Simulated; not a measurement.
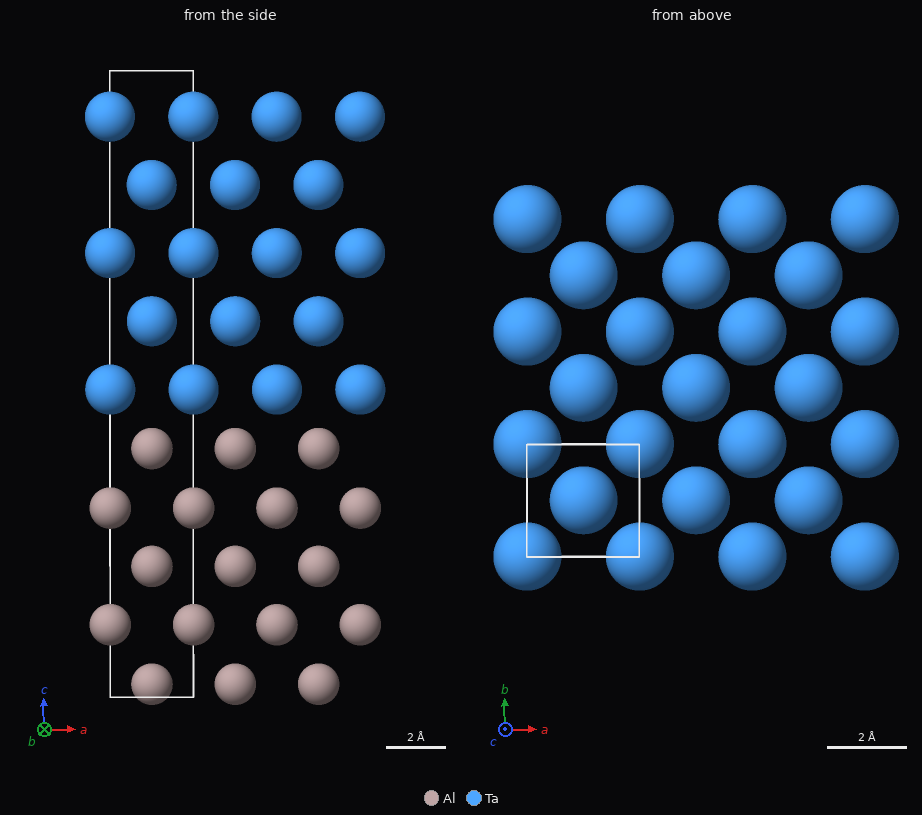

A spheres-only picture of a periodic stack of two materials, seen from the side and from above; the box is the simulation cell in a reduced setting, and 3×3 cells are drawn in the plane (a layer on the cell's face shows at both ends).

**Which materials form the stack, and in what orientation?**

Al (1 0 0) (Fm-3m, 5 atoms) and Ta (1 0 0) (Fm-3m, 5 atoms).

**Give the in-plane cell and the period of the stack.**

The in-plane vectors are 2.86 and 2.86 Å long, those of Al, to which Ta is strained; the stack repeats after 21.5 Å.

The atoms and the stacking vector were relaxed with the program, DFT PBE, scalar-relativistic, plane waves, PAW, the in-plane cell held. The two parents, named as they started, are listed structures, not always the stable forms, and thin layers can change their stacking on relaxation.

The PBE cell relaxation behind this (10 atoms in its input) took 2.2 min on one thread of Intel Xeon 6975P-C (Granite Rapids), with a peak memory of 0.87 GiB. The host was shared, so the time is rough. The program was a development build.
